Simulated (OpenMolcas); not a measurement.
# Multiconfigurational calculation for Ni³⁺

Ni³⁺, among 6 point charges of −2.2 e at 1.73 Å, trigonal prism (D3h), axial distortion 0.97, whose field is part of the energies. Computed at this level: state-averaged CASSCF, active space 7 electrons in the shell 3d, basis ANO-RCC-VDZP, DKH2 scalar Hamiltonian, spin-orbit coupling by RASSI with atomic mean-field integrals (OpenMolcas).

## The input
```
&GATEWAY
Coord
1

Ni 0.0 0.0 0.0
Basis=ANO-RCC-VDZP
Group=NoSym
NoMove
AngMom=0.0 0.0 0.0
AMFI
XField
6 Angstrom 0
1.278077 0.000000 1.165941 -2.200000
-0.639039 1.106847 1.165941 -2.200000
-0.639039 -1.106847 1.165941 -2.200000
1.278077 0.000000 -1.165941 -2.200000
-0.639039 1.106847 -1.165941 -2.200000
-0.639039 -1.106847 -1.165941 -2.200000
&SEWARD
&RASSCF
FileOrb=start.orb
Symmetry=1
Spin=4
nActEl=7 0 0
Inactive=9
Ras2=5
CIRoot=10 10 1
SDav=10
CIMx=300
Iter=120 100
PrWF=0.3
OrbListing=Nothing
MaxOrb=0
SupSym
1
10 10 11 12 13 14 23 24 25 26 27
>>> COPY $Project.JobIph JOB001
&RASSCF
FileOrb=start.orb
Symmetry=1
Spin=2
nActEl=7 0 0
Inactive=9
Ras2=5
CIRoot=40 40 1
SDav=40
CIMx=300
Iter=120 100
PrWF=0.3
OrbListing=Nothing
MaxOrb=0
SupSym
1
10 10 11 12 13 14 23 24 25 26 27
>>> COPY $Project.JobIph JOB002
&RASSI
NrOfJobIphs=2 10 40
1 2 3 4 5 6 7 8 9 10
1 2 3 4 5 6 7 8 9 10 11 12 13 14 15 16 17 18 19 20 21 22 23 24 25 26 27
28 29 30 31 32 33 34 35 36 37 38 39 40
IphNames
JOB001
JOB002
EJob
SpinOrbit
DIPRint=1.0
SOCoupling=1000.0
Subsets=2
Property=9
'ANGMOM' 1 'ANGMOM' 2 'ANGMOM' 3 'MLTPL  1' 1 'MLTPL  1' 2 'MLTPL  1' 3
'AMFI' 1 'AMFI' 2 'AMFI' 3
SOProperty=3
'ANGMOM' 1 'ANGMOM' 2 'ANGMOM' 3
```

The file start.orb holds starting orbitals from an earlier step. A driver script formed the levels outside the program, from RASSI's spin-orbit matrix and the active-space energies, averaged over the components of each term or state.

Launched with:
```bash
OMP_NUM_THREADS=1 MOLCAS_MEM=1689 MOLCAS_PROJECT=a pymolcas a.inp > a.log  # once for each step of the input, in one work folder
```

## The program's output (extracts)
```
--- SEWARD ---
Basis set label: NI.ANO-RCC...5S4P2D1F.

      Electronic valence basis set:
      ------------------
      Associated Effective Charge  28.000000 au
      Associated Actual Charge     28.000000 au
      Nuclear Model: Point charge

      Shell  nPrim  nBasis  Cartesian Spherical Contaminant
         s      21       5        X
         p      15       4        X
         d      10       2                 X
         f       6       1                 X
                  Relativistic Douglas-Kroll-Hess integrals:
                    - DKH order of Hamiltonian: 2
                    - DKH order of Properties : 0
                  Atomic mean-field integrals
--- RASSCF ---
Wave function specifications:
      -----------------------------

      Number of closed shell electrons          18
      Number of electrons in active shells       7
      Max number of holes in RAS1 space          0
      Max nr of electrons in RAS3 space          0
      Number of inactive orbitals                9
      Number of active orbitals                  5
      Number of secondary orbitals              20
      Spin quantum number                      1.5
      State symmetry                             1
Orbital specifications:
      -----------------------

      Symmetry species                           1
                                                 a
      Frozen orbitals                            0
      Inactive orbitals                          9
      Active orbitals                            5
      RAS1 orbitals                              0
      RAS2 orbitals                              5
      RAS3 orbitals                              0
      Secondary orbitals                        20
      Deleted orbitals                           0
      Number of basis functions                 34
      Number of CSFs                            10
      Number of root(s) required                10
      Iter CI   SX   CI       RASSCF       Energy    max ROT     max BLB   max BLB  Level Ln srch  Step   QN
          iter iter root      energy       change     param      element    value   shift minimum  type update
 Nr of preliminary CI iterations:   1
      Total energies have been shifted. Add                -1000.00 au
        1   1    6    0  -528.67191192    0.00E+00  -1.67E-01*  13  26 1  6.57E-01*  0.00   0.00    SX    NO
        2   1    7    0  -528.96181199   -2.90E-01* -8.87E-02    8  21 1  4.30E-01*  0.00   0.00    SX    NO
        3   1    6    0  -529.00050857   -3.87E-02*  6.81E-02    9  22 1 -2.42E-01*  0.00   0.00    SX    NO
        4   1    6    0  -529.02302139   -2.25E-02*  5.26E-02    8  21 1  1.94E-01*  0.00   0.00    SX    NO
        5   1    6    0  -529.03199858   -8.98E-03* -2.12E-02    9  22 1 -1.50E-01*  0.00   0.55    LS   YES
        6   1    5    0  -529.04927468   -1.73E-02*  2.60E-03   13  26 1  1.24E-02*  0.00   1.10    QN   YES
        7   1    5    0  -529.04943803   -1.63E-04* -6.14E-05    8  21 1  1.03E-03*  0.00   0.97    QN   YES
        8   1    4    0  -529.04943837   -3.42E-07* -1.03E-05    8  21 1  1.04E-04*  0.00   1.09    QN   YES
        9   1    3    0  -529.04943838   -4.70E-09  -9.12E-07   11  24 1  3.29E-06   0.00   1.03    QN   YES
      Convergence after  9 iterations
       10   1    3    0  -529.04943838   -1.09E-11  -9.12E-07    9  22 1 -2.25E-07   0.00   1.03    QN   YES
      Natural orbitals and occupation numbers for root  1
      sym 1:   1.000000   1.000000   2.000000   2.000000   1.000000
      Natural orbitals and occupation numbers for root  2
      sym 1:   2.000000   1.000000   2.000000   1.000000   1.000000
      Natural orbitals and occupation numbers for root  3
      sym 1:   1.500001   1.500001   1.000000   1.499999   1.499999
::    RASSCF root number  1 Total energy:  -1529.09423025
::    RASSCF root number  2 Total energy:  -1529.09423023
::    RASSCF root number  3 Total energy:  -1529.08256278
::    RASSCF root number  4 Total energy:  -1529.08256278
::    RASSCF root number  5 Total energy:  -1529.07694372
::    RASSCF root number  6 Total energy:  -1529.07187391
::    RASSCF root number  7 Total energy:  -1529.07187390
::    RASSCF root number  8 Total energy:  -1528.99286620
::    RASSCF root number  9 Total energy:  -1528.96362005
::    RASSCF root number 10 Total energy:  -1528.96361997
--- RASSCF ---
Wave function specifications:
      -----------------------------

      Number of closed shell electrons          18
      Number of electrons in active shells       7
      Max number of holes in RAS1 space          0
      Max nr of electrons in RAS3 space          0
      Number of inactive orbitals                9
      Number of active orbitals                  5
      Number of secondary orbitals              20
      Spin quantum number                      0.5
      State symmetry                             1
Orbital specifications:
      -----------------------

      Symmetry species                           1
                                                 a
      Frozen orbitals                            0
      Inactive orbitals                          9
      Active orbitals                            5
      RAS1 orbitals                              0
      RAS2 orbitals                              5
      RAS3 orbitals                              0
      Secondary orbitals                        20
      Deleted orbitals                           0
      Number of basis functions                 34
      Number of CSFs                            40
      Number of root(s) required                40
      Iter CI   SX   CI       RASSCF       Energy    max ROT     max BLB   max BLB  Level Ln srch  Step   QN
          iter iter root      energy       change     param      element    value   shift minimum  type update
 Nr of preliminary CI iterations:   1
      Total energies have been shifted. Add                -1000.00 au
        1   1    4    0  -528.91051898    0.00E+00  -4.99E-03   11  24 1 -1.49E-02*  0.00   0.00    SX    NO
        2   1    6    0  -528.91074473   -2.26E-04* -2.93E-03    7  21 1 -1.71E-02*  0.00   0.00    SX    NO
        3   1    6    0  -528.91080127   -5.65E-05*  2.55E-03    9  22 1  1.17E-02*  0.00   0.00    SX    NO
        4   1    5    0  -528.91083667   -3.54E-05*  2.08E-03    7  21 1 -9.96E-03*  0.00   0.00    SX    NO
        5   1    5    0  -528.91086110   -2.44E-05*  9.34E-04    7  21 1  8.15E-03*  0.00   0.55    LS   YES
        6   1    4    0  -528.91091227   -5.12E-05* -7.09E-06   11  24 1 -3.43E-05   0.00   1.01    QN   YES
        7   1    3    0  -528.91091227   -1.97E-09   3.15E-07    8  20 1 -3.40E-06   0.00   1.02    QN   YES
      Convergence after  7 iterations
        8   1    3    0  -528.91091227   -5.00E-12   3.15E-07    7  21 1 -5.58E-07   0.00   1.02    QN   YES
      Natural orbitals and occupation numbers for root  1
      sym 1:   1.778622   0.423244   1.933545   1.109174   1.755415
      Natural orbitals and occupation numbers for root  2
      sym 1:   1.933544   0.423245   1.109174   1.778622   1.755415
      Natural orbitals and occupation numbers for root  3
      sym 1:   1.615486   1.095415   1.578193   1.095419   1.615487
::    RASSCF root number  1 Total energy:  -1529.00120125
::    RASSCF root number  2 Total energy:  -1529.00120122
::    RASSCF root number  3 Total energy:  -1528.99672205
::    RASSCF root number  4 Total energy:  -1528.98804189
::    RASSCF root number  5 Total energy:  -1528.98804188
::    RASSCF root number  6 Total energy:  -1528.98632934
::    RASSCF root number  7 Total energy:  -1528.98632934
::    RASSCF root number  8 Total energy:  -1528.98364511
::    RASSCF root number  9 Total energy:  -1528.97965638
::    RASSCF root number 10 Total energy:  -1528.97965638
::    RASSCF root number 11 Total energy:  -1528.97545560
::    RASSCF root number 12 Total energy:  -1528.97545560
::    RASSCF root number 13 Total energy:  -1528.97287109
::    RASSCF root number 14 Total energy:  -1528.97287109
::    RASSCF root number 15 Total energy:  -1528.96012144
::    RASSCF root number 16 Total energy:  -1528.96012143
::    RASSCF root number 17 Total energy:  -1528.94833736
::    RASSCF root number 18 Total energy:  -1528.94713720
::    RASSCF root number 19 Total energy:  -1528.94713720
::    RASSCF root number 20 Total energy:  -1528.94462875
::    RASSCF root number 21 Total energy:  -1528.94462874
::    RASSCF root number 22 Total energy:  -1528.92716989
::    RASSCF root number 23 Total energy:  -1528.92716986
::    RASSCF root number 24 Total energy:  -1528.92238439
::    RASSCF root number 25 Total energy:  -1528.92173905
::    RASSCF root number 26 Total energy:  -1528.92173905
::    RASSCF root number 27 Total energy:  -1528.91959301
::    RASSCF root number 28 Total energy:  -1528.91959301
::    RASSCF root number 29 Total energy:  -1528.85635700
::    RASSCF root number 30 Total energy:  -1528.85635699
--- RASSI ---
SPIN-FREE ENERGIES:
  (Shifted by EMIN (a.u.) =      -1529.0942302485)

 SF State       Relative EMIN(au)   Rel lowest level(eV)    D:o, cm**(-1)      L_eff

     1             0.0000000000        0.0000000000              0.0000         3.0
     2             0.0000000141        0.0000003845              0.0031         3.0
     3             0.0116674639        0.3174878673           2560.7123         3.0
     4             0.0116674639        0.3174878673           2560.7123         3.0
     5             0.0172865329        0.4703905232           3793.9554         2.6
     6             0.0223563412        0.6083470356           4906.6497         3.0
     7             0.0223563502        0.6083472796           4906.6517         3.0
    11             0.0930289937        2.5314478790          20417.5041         3.9
    12             0.0930290262        2.5314487648          20417.5112         3.9
    13             0.0975081969        2.6533332092          21400.5756         3.9
     8             0.1013640525        2.7582563832          22246.8380         1.7
    14             0.1061883624        2.8895325446          23305.6517         4.0
    15             0.1061883694        2.8895327337          23305.6532         4.0
    16             0.1079009117        2.9361333833          23681.5128         4.2
    17             0.1079009117        2.9361333833          23681.5128         4.2
    18             0.1105851404        3.0091749691          24270.6329         4.9
    19             0.1145738643        3.1177136760          25146.0566         4.0
    20             0.1145738643        3.1177136760          25146.0566         4.0
    21             0.1187746488        3.2320228461          26068.0223         4.6
    22             0.1187746505        3.2320228898          26068.0226         4.6
    23             0.1213591547        3.3023508327          26635.2557         4.1
    24             0.1213591602        3.3023509825          26635.2569         4.1
     9             0.1306102030        3.5540846823          28665.6262         1.1
    10             0.1306102765        3.5540866824          28665.6423         1.1
    25             0.1341088123        3.6492866913          29433.4821         2.2
    26             0.1341088204        3.6492869106          29433.4839         2.2
    27             0.1458928855        3.9699476591          32019.7873         1.3
    28             0.1470930521        4.0026058550          32283.1934         4.9
    29             0.1470930521        4.0026058550          32283.1934         4.9
    30             0.1496014993        4.0708641793          32833.7339         3.3
    31             0.1496015067        4.0708643810          32833.7355         3.3
    32             0.1670603597        4.5459439754          36665.5109         2.0
    33             0.1670603836        4.5459446238          36665.5161         2.0
    34             0.1718458593        4.6761640521          37715.8066         2.1
    35             0.1724911942        4.6937245093          37857.4413         5.0
    36             0.1724911942        4.6937245093          37857.4413         5.0
    37             0.1746372398        4.7521213861          38328.4438         4.8
    38             0.1746372398        4.7521213861          38328.4438         4.8
    39             0.2378732532        6.4728609704          52207.1446         3.0
    40             0.2378732562        6.4728610512          52207.1452         3.0
Eigenvalues of complex Hamiltonian:
   -----------------------------------
  (Shifted by EMIN (a.u.) =      -1529.0942302485)

 SO State       Relative EMIN(au)   Rel lowest level(eV)    D:o, cm**(-1)     J-value

     1            -0.0041245485        0.0000000000              0.0000         2.8
     2            -0.0041245485        0.0000000000              0.0000         2.8
     3            -0.0023855981        0.0473192499            381.6555         3.3
     4            -0.0023855981        0.0473192499            381.6555         3.3
     5            -0.0001189554        0.1089977396            879.1261         3.4
     6            -0.0001189554        0.1089977396            879.1261         3.4
     7             0.0026335315        0.1838967236           1483.2271         2.9
     8             0.0026335315        0.1838967236           1483.2271         2.9
     9             0.0061161461        0.2786634944           2247.5727         1.7
    10             0.0061161461        0.2786634944           2247.5727         1.7
    11             0.0102533139        0.3912415663           3155.5760         1.8
    12             0.0102533139        0.3912415663           3155.5760         1.8
    13             0.0137594361        0.4866480127           3925.0809         1.8
    14             0.0137594361        0.4866480127           3925.0809         1.8
    15             0.0144684754        0.5059419532           4080.6971         3.9
    16             0.0144684754        0.5059419532           4080.6971         3.9
    17             0.0155228258        0.5346322910           4312.1002         3.4
    18             0.0155228258        0.5346322910           4312.1002         3.4
    19             0.0169467470        0.5733791604           4624.6148         1.5
    20             0.0169467470        0.5733791604           4624.6148         1.5
    21             0.0209842085        0.6832440848           5510.7352         2.8
    22             0.0209842085        0.6832440848           5510.7352         2.8
    23             0.0235679183        0.7535504103           6077.7939         3.0
    24             0.0235679183        0.7535504103           6077.7939         3.0
    25             0.0235852005        0.7540206820           6081.5869         2.4
    26             0.0235852005        0.7540206820           6081.5869         2.4
    27             0.0258416994        0.8154231458           6576.8312         2.0
    28             0.0258416994        0.8154231458           6576.8312         2.0
    29             0.0896868388        2.5527378926          20589.2196         4.2
    30             0.0896868388        2.5527378926          20589.2196         4.2
    31             0.0937837507        2.6642205455          21488.3879         3.9
    32             0.0937837507        2.6642205455          21488.3879         3.9
    33             0.0987387487        2.7990529103          22575.8842         3.5
    34             0.0987387487        2.7990529103          22575.8842         3.5
    35             0.1005230605        2.8476065061          22967.4954         2.1
    36             0.1005230605        2.8476065061          22967.4954         2.1
    37             0.1009904118        2.8603237829          23070.0671         2.5
    38             0.1009904118        2.8603237829          23070.0671         2.5
    39             0.1046671694        2.9603734565          23877.0222         2.0
    40             0.1046671694        2.9603734565          23877.0222         2.0
    41             0.1052696903        2.9767688833          24009.2602         3.6
Weights of the five most important spin-orbit-free states for each spin-orbit state.

 SO State  Total energy (au)           Spin-free states, spin, and weights
 -------------------------------------------------------------------------------------------------------
    1        -0.004125       1 1.5  0.4819    2 1.5  0.4819    4 1.5  0.0171    3 1.5  0.0171   20 0.5  0.0009
    2        -0.004125       1 1.5  0.4819    2 1.5  0.4819    4 1.5  0.0171    3 1.5  0.0171   20 0.5  0.0009
    3        -0.002386       1 1.5  0.4726    2 1.5  0.4726    4 1.5  0.0165    3 1.5  0.0165    6 1.5  0.0098
    4        -0.002386       1 1.5  0.4726    2 1.5  0.4726    4 1.5  0.0165    3 1.5  0.0165    6 1.5  0.0098
    5        -0.000119       2 1.5  0.4731    1 1.5  0.4731    6 1.5  0.0151    7 1.5  0.0151    3 1.5  0.0101
    6        -0.000119       2 1.5  0.4731    1 1.5  0.4731    6 1.5  0.0151    7 1.5  0.0151    3 1.5  0.0101
    7         0.002634       2 1.5  0.4837    1 1.5  0.4837    6 1.5  0.0138    7 1.5  0.0138    5 1.5  0.0027
    8         0.002634       2 1.5  0.4837    1 1.5  0.4837    6 1.5  0.0138    7 1.5  0.0138    5 1.5  0.0027
    9         0.006116       4 1.5  0.4986    3 1.5  0.4986   17 0.5  0.0013   16 0.5  0.0013   38 0.5  0.0001
   10         0.006116       4 1.5  0.4986    3 1.5  0.4986   17 0.5  0.0013   16 0.5  0.0013   37 0.5  0.0001
   11         0.010253       4 1.5  0.4821    3 1.5  0.4821    1 1.5  0.0173    2 1.5  0.0173   16 0.5  0.0004
   12         0.010253       4 1.5  0.4821    3 1.5  0.4821    1 1.5  0.0173    2 1.5  0.0173   16 0.5  0.0004
```

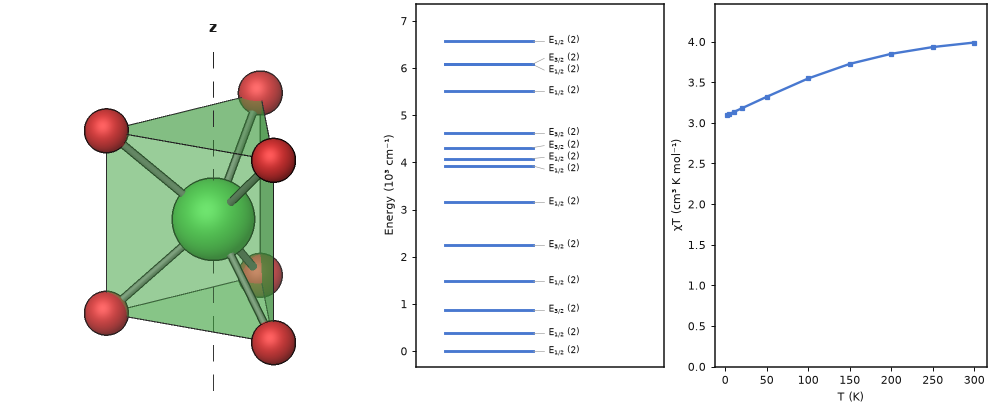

Fig. 1: Ni³⁺ (3d⁷) among 6 point charges of −2.2 e at 1.73 Å, arranged as: trigonal prism (D3h), axial distortion 0.97, with its levels and susceptibility. Labels give the representation in O, Td, D4 or D3 as the site allows (double group for half-integer spin) where it could be assigned and, in brackets, the degeneracy; spin-free states, where drawn, share the zero of the spin-orbit levels. Powder susceptibility by Van Vleck's formula. The ground level is E₁/₂, a Kramers doublet, 100 % from states of spin multiplicity 4. Its principal g values are 0.00, 0.00 and 9.93, easy-axis. The next level lies at 382 cm⁻¹ (E₁/₂). χT is 3.09 cm³ K mol⁻¹ at 2 K and 3.99 at 300 K, an effective moment of 5.65 μB.

## Results in brief

| quantity | value |
| --- | --- |
| outcome | converged |
| energy of the lowest spin-free term | −1529.09423 hartree |
| energy of the lowest spin-orbit level | −1529.09835 hartree |
| largest spread among components of a term | 0.0 cm⁻¹ |
| hardware | 1 thread of Arm Neoverse V2, 24 GiB of memory available, shared host |
| wall time | 9.4 s |

## Notes

Without dynamic correlation the splittings between terms come out too large, often by 20 to 50 %. Caveats: point charges lack covalency, field too small at true ligand charges; small active space favours high spin, ground spin may be wrong.
